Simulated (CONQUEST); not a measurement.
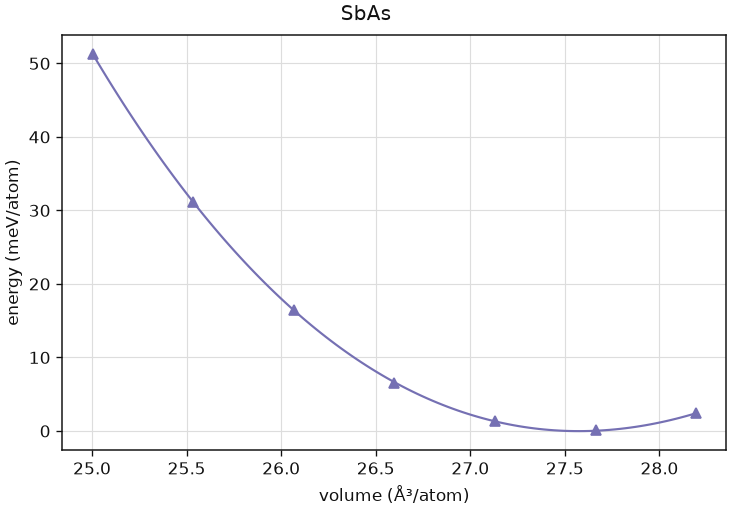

The picture above shows the energy against volume for SbAs, space group R3m (No. 160).

Starting cell:
```
CELL_PARAMETERS angstrom
4.06543 0.00000 0.00000
0.00000 7.04153 0.00000
0.00000 0.00000 11.14978
ATOMIC_POSITIONS crystal
Sb 0.00000 0.00000 0.22910
Sb 0.00000 0.33333 0.89577
Sb 0.00000 0.66667 0.56243
Sb 0.50000 0.16667 0.56243
Sb 0.50000 0.50000 0.22910
Sb 0.50000 0.83333 0.89577
As 0.00000 0.00000 0.77090
As 0.00000 0.33333 0.43757
As 0.00000 0.66667 0.10423
As 0.50000 0.16667 0.10423
As 0.50000 0.50000 0.77090
As 0.50000 0.83333 0.43757
```

How it was computed, with CONQUEST 1.3: DFT in numerical atomic orbitals with pseudopotentials, no spin polarisation; energies at scaled volumes of the given cell, shape and fractions fixed, counted from the fit's minimum, third-order Birch-Murnaghan fit. Level: PBE.

```tsv
setting	value
k mesh	7×4×3
occupations	Fermi–Dirac
smearing width	0.05 eV
potentials	PseudoDojo NC PBE
program settings	basis DZP, grid points 40,72,108
```

From this curve and the settings, what does the calculation give for the pressure at the same points?

The pressure falls from 6.91 GPa at volume 25.00 Å³/atom to −1.24 GPa at 28.19 Å³/atom, and changes sign near 27.58 Å³/atom.

```json
{"volume (Å³/atom)": "25.00", "pressure (GPa)": "6.91"}
{"volume (Å³/atom)": "25.53", "pressure (GPa)": "5.18"}
{"volume (Å³/atom)": "26.07", "pressure (GPa)": "3.64"}
{"volume (Å³/atom)": "26.60", "pressure (GPa)": "2.24"}
{"volume (Å³/atom)": "27.13", "pressure (GPa)": "0.90"}
{"volume (Å³/atom)": "27.66", "pressure (GPa)": "-0.17"}
{"volume (Å³/atom)": "28.19", "pressure (GPa)": "-1.24"}
```

Keep in mind: shape and atomic fractions are frozen while scaling, which makes layered, chain and framework solids too stiff.

Time and hardware: the PBE equation of state behind this took 13 min of wall time on one thread of Intel Xeon Platinum 8559C (Emerald Rapids). The host was shared with other jobs.
